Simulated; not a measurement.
# Dielectric function of SnS₂

Berndtite-2T (SnS₂) in the trigonal space group P3̄m1, a = 3.639 Å and c = 5.868 Å. The run used PBE, from independent transitions between the bands, on a mesh of 9 × 9 × 4 k-points, with Gaussian lines of 0.25 eV full width.

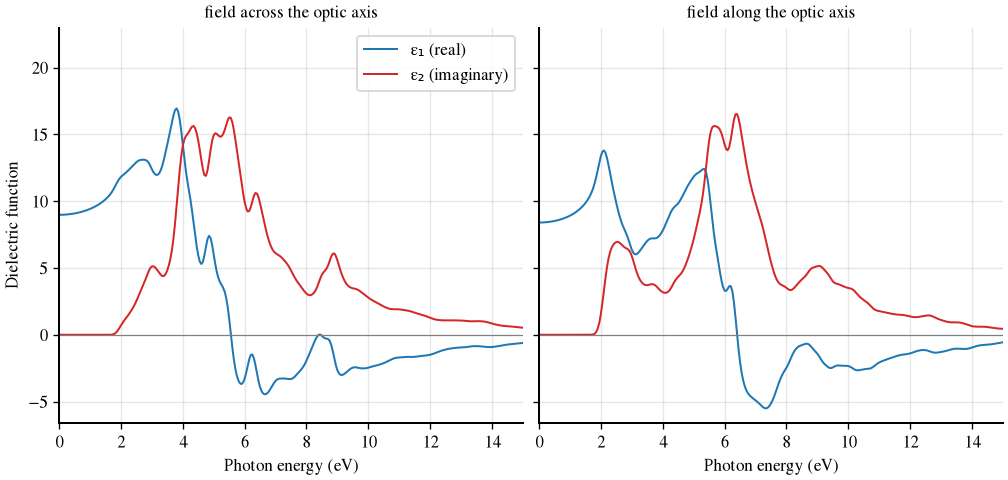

With the ions held still, the dielectric constant at zero frequency is 8.98 with the field across the optic axis; its root, 3.00, is the refractive index between the lattice vibrations and the gap. ε₂ is largest at 5.5 eV (16.3) and almost as large at 4.3 eV, with further clear peaks at 6.4 and 8.9 eV. ε₁ first turns negative at 5.6 eV. With the field along the optic axis, ε₁ starts from 8.40 (an index of 2.90). ε₂ is largest at 6.4 eV (16.5) and almost as large at 5.7 eV, with further clear peaks at 2.5 and 9.0 eV. ε₁ turns negative at 6.4 eV. The smallest vertical gap on the mesh is 1.92 eV.

Weak waves in the curves can still stem from the k-mesh. The attraction between electron and hole is left out; it would move strength to lower energies. Local fields are left out too. The smallest gap of all, 1.46 eV on the mesh, is indirect; the weak absorption that sets in there needs phonons and is missing here. PBE as a rule gives too small gaps, so direct absorption probably starts at a higher energy in the real crystal. Spin–orbit coupling, sizeable for Sn, isn't included.

Values given without a source come from calculations.

Measured cost: 34 s on 4 threads of Arm Neoverse V1, shared host (SCF and optical response, PBE, SnS2, 3 atoms, k-mesh 7×7×4, cutoff 420 eV, dense mesh 9×9×4).
